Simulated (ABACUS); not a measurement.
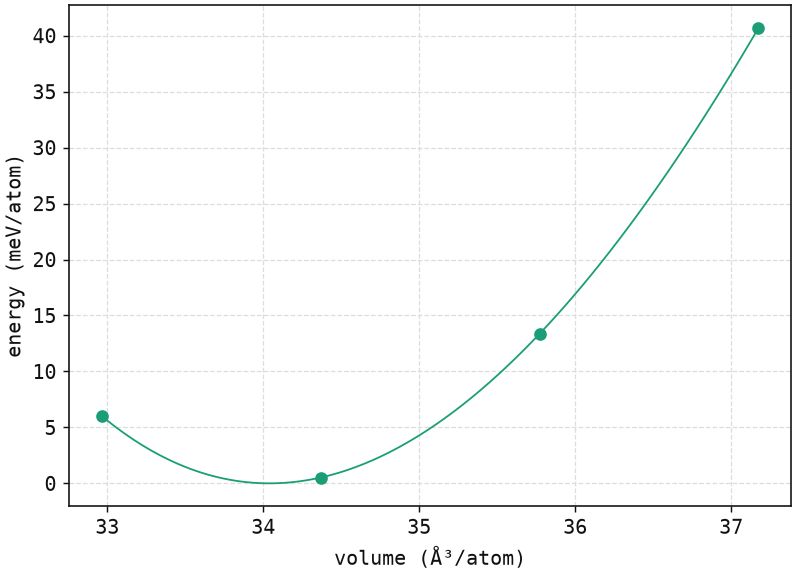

The figure shows the energy against volume.

Computed with ABACUS 3.10.1: DFT in plane waves or numerical atomic orbitals with pseudopotentials, no spin polarisation; energies at scaled volumes of the given cell, shape and fractions fixed, counted from the fit's minimum, third-order Birch-Murnaghan fit. Level: LDA.

### For which of these solids was it computed?
A. BN, P6_3/mmc (No. 194)
B. Ta₃AsAu₂O₁₃, P1 (No. 1)
C. Bi, R-3m (No. 166)

C, Bi: energy from 0.52 meV/atom to 40.67 meV/atom, V0 34.04 Å³/atom, B0 53.4 GPa. The others give: BN, energy from 0.67 meV/atom to 31.52 meV/atom, V0 8.874 Å³/atom, B0 250 GPa; Ta₃AsAu₂O₁₃, energy from 0 meV/atom to 107 meV/atom, V0 14.87 Å³/atom, B0 186 GPa.

For BN, limits of the calculation: shape and atomic fractions are frozen while scaling, which makes layered, chain and framework solids too stiff.

For Bi, limits of the calculation: spin-orbit coupling left out, heavy elements; shape and atomic fractions are frozen while scaling, which makes layered, chain and framework solids too stiff.

For Ta₃AsAu₂O₁₃, limits of the calculation: the fit and the printed pressures don't fully agree, or the minimum lies near the end of the range; spin-orbit coupling left out, heavy elements; shape and atomic fractions are frozen while scaling, which makes layered, chain and framework solids too stiff.

Timing: 15 timed runs behind this (LDA equation of state; inputs of 2 to 19 atoms) took 7.2 s to 14 min of wall time each (median 17 s), on 4 to 8 MPI ranks of various Intel Xeon processors. Launch command of the longest: `OMP_NUM_THREADS=1 mpirun -np 8 abacus > log`. The hosts were shared with other jobs, which can slow a run.
